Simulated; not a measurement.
# The cluster Si₃H₂−: geometry, orbitals and charge

Aim: characterise the cluster Si₃H₂− as a doublet: its structure, frontier levels and distribution of charge and spin.

Program: an electronic-structure code, Gaussian basis. Level of theory: UKS PBE0-D4/def2-TZVPD. These are calculated values, not measurements.

Plan: a search for the lowest solution at PBE0-D4/def2-SVP; a single point at PBE0-D4/def2-TZVPD.

## (1) The geometry

The geometry is that of the doublet, from an earlier relaxation (B3LYP-D4/def2-TZVPD). At that level it is the lowest of the isomers that a small search found.

5 atoms, charge -1, spin multiplicity 2.

Atoms are counted from 1 here; the program's logs count them from 0.

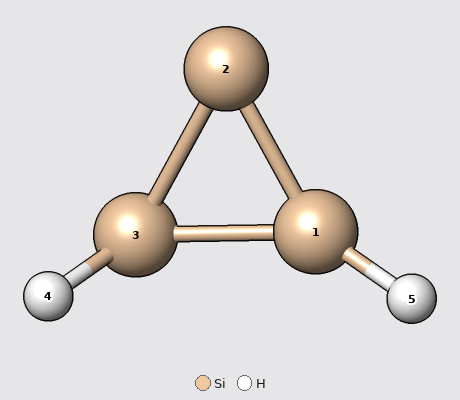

The structure; silicon light orange, hydrogen white; atoms are numbered from 1 in the order of the file.

Geometry (Å):

```xyz
5
charge -1, multiplicity 2
Si    0.91946    0.44177   -0.25382
Si   -1.00341    1.56617   -0.27243
Si   -0.87421   -0.87068   -0.48666
H    -1.35463   -1.70100    0.70554
H     2.31278    0.56375    0.30738
```

The ion is computed in the gas phase, without counter-ions or solvent.

Bonds by kind at the end (by distance):

| bond | count | shortest (Å) | longest (Å) |
| --- | --- | --- | --- |
| Si–Si | 3 | 2.228 | 2.450 |
| H–Si | 2 | 1.507 | 1.530 |

## (2) Searching for the lowest solution, PBE0-D4/def2-SVP

start.molden holds the orbitals of an earlier run on this state, given as this run's starting guess.

Contents of in.yaml:

```yaml
crystal:
  periodic: [false, false, false]
  atoms:
    - {symbol: Si, position_ang: [0.919456, 0.441767, -0.253821]}
    - {symbol: Si, position_ang: [-1.003406, 1.566173, -0.272432]}
    - {symbol: Si, position_ang: [-0.874206, -0.870682, -0.486661]}
    - {symbol: H, position_ang: [-1.354627, -1.700995, 0.705539]}
    - {symbol: H, position_ang: [2.312783, 0.563747, 0.307376]}
basis:
  gaussian: {orbitals: def2-SVP, initial_orbitals: start.molden}
total_charge: -1
magnetization: {spin_polarized: true, initial_magnetization: 1}
hamiltonian: {xc: pbe0, dispersion: d4}
output: {orbitals: {seedname: orbitals}}
```

The run is started by

```
dft run in.yaml --threads 4 --pin off --events-out ev --progress --plain --max-ram 3916MiB
```

Standard output:

```text
Functional definition: PBE0
  name "PBE0"
  cite "Adamo & Barone, J. Chem. Phys. 110, 6158 (1999) doi:10.1063/1.478522"
  cite "Perdew, Burke & Ernzerhof, Phys. Rev. Lett. 77, 3865 (1996) doi:10.1103/PhysRevLett.77.3865"
  parent pbe
  parameter a = 0.25
  parameter kappa = 0.804
  parameter beta = 0.06672455060314922
  exchange = (1 - a)*pbe_x(kappa = kappa, mu = beta*pi^2/3) + a*exact_x
  correlation = pbe_c(beta = beta)
604 factors; integrals over basis functions are off by at most 8.8e-4 eV
mean field evaluation 1: about -23609.3918 eV, gradient 5.1e1 eV
mean field evaluation 2: about -23624.2521 eV, gradient 2.2e1 eV
mean field evaluation 4: about -23644.5423 eV, gradient 8.0e0 eV
mean field evaluation 8: about -23646.3427 eV, gradient 3.5e-2 eV
mean field evaluation 16: about -23646.2899 eV, gradient 2.0e0 eV
mean field evaluation 32: about -23646.3428 eV, gradient 1.1e-3 eV
mean field -23646.34278197 eV, -868.9870691705 hartree, gradient 2.1e-5 eV, S^2 0.760254; 7 other end points of the search recorded, 0 dependent functions left out
reference -23646.34280699 eV, -868.9870700902 hartree; 23, 22 occupied and 41, 42 virtual orbitals, 604 factors
Total energy: -23646.52544716 eV, -868.9937819927 hartree
```

Wall time 2.2 s (4 threads of Arm Neoverse V1, shared host).

Report: HOMO -0.04 eV, LUMO 2.46 eV (over both spins); ⟨S²⟩ 0.760 (pure: 0.75).

## (3) Single point, PBE0-D4/def2-TZVPD

Changes to in.yaml since step 2:

```diff
@@ -9,3 +9,3 @@
 basis:
-  gaussian: {orbitals: def2-SVP, initial_orbitals: start.molden}
+  gaussian: {orbitals: def2-TZVPD, initial_orbitals: start.molden}
 total_charge: -1
@@ -13,2 +13,3 @@
 hamiltonian: {xc: pbe0, dispersion: d4}
+scf: {omitted_lower_state_checks: [starts]}
 output: {orbitals: {seedname: orbitals}}
```

Same command.

Standard output:

```text
Functional definition: PBE0
  name "PBE0"
  cite "Adamo & Barone, J. Chem. Phys. 110, 6158 (1999) doi:10.1063/1.478522"
  cite "Perdew, Burke & Ernzerhof, Phys. Rev. Lett. 77, 3865 (1996) doi:10.1103/PhysRevLett.77.3865"
  parent pbe
  parameter a = 0.25
  parameter kappa = 0.804
  parameter beta = 0.06672455060314922
  exchange = (1 - a)*pbe_x(kappa = kappa, mu = beta*pi^2/3) + a*exact_x
  correlation = pbe_c(beta = beta)
these checks for a lower state are left out or cut short: starts
990 factors; their error is unknown
mean field evaluation 1: about -23652.9234 eV, gradient 7.5e1 eV
mean field evaluation 2: about -23654.4980 eV, gradient 2.4e0 eV
mean field evaluation 4: about -23654.5943 eV, gradient 1.3e-1 eV
mean field evaluation 8: about -23654.5946 eV, gradient 2.6e-5 eV
mean field -23654.59458858 eV, -869.2903174702 hartree, gradient 2.6e-5 eV, S^2 0.763934; 0 other end points of the search recorded, 0 dependent functions left out
reference -23654.59462042 eV, -869.2903186402 hartree; 23, 22 occupied and 124, 125 virtual orbitals, 990 factors
Total energy: -23654.77726059 eV, -869.2970305427 hartree
Checks for a lower state left out: starts
```

Run time: 2.9 s. Hardware: 4 threads of Arm Neoverse V1, shared host.

From the report: HOMO -0.32 eV, LUMO 2.11 eV (over both spins); ⟨S²⟩ 0.764 (pure: 0.75).

Mulliken charges, from this run's orbitals:

| atom | value (e) |
| --- | --- |
| Si1 | -0.21 |
| Si2 | -0.35 |
| Si3 | -0.35 |
| H4 | -0.04 |
| H5 | -0.05 |

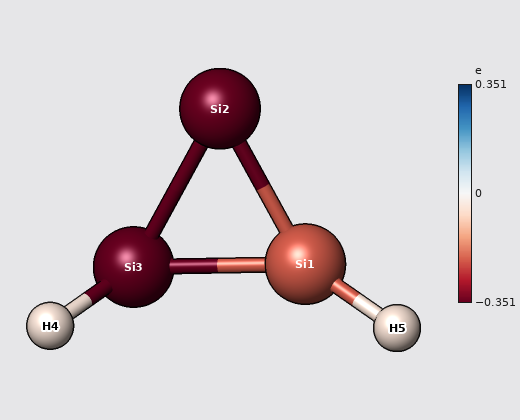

Mulliken charges, from this run's orbitals, as colours on the atoms.

Mulliken spin populations:

| atom | value (e) |
| --- | --- |
| Si1 | 0.25 |
| Si2 | 0.21 |
| Si3 | 0.46 |
| H4 | 0.09 |
| H5 | -0.02 |

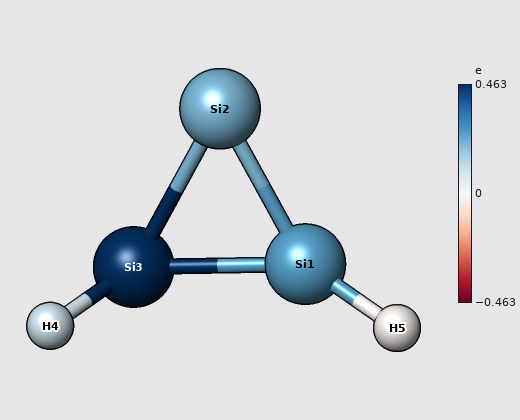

Mulliken spin populations, as colours on the atoms.

Largest Mayer bond orders: Si1–Si2 1.56; Si1–Si3 1.39; Si2–Si3 1.07; Si3–H4 0.95; Si1–H5 0.91.

## (4) Summary of results

| quantity | value |
| --- | --- |
| point group | C1 |
| commonest bond, hydrogen aside | Si–Si, 3 of mean length 2.304 Å |
| HOMO, LUMO at PBE0-D4/def2-TZVPD (over both spins) | -0.32, 2.11 eV |
| ⟨S²⟩ | 0.764 |

No usable vibrations, so a minimum isn't proven. Whether this spin is the lowest isn't tested here.
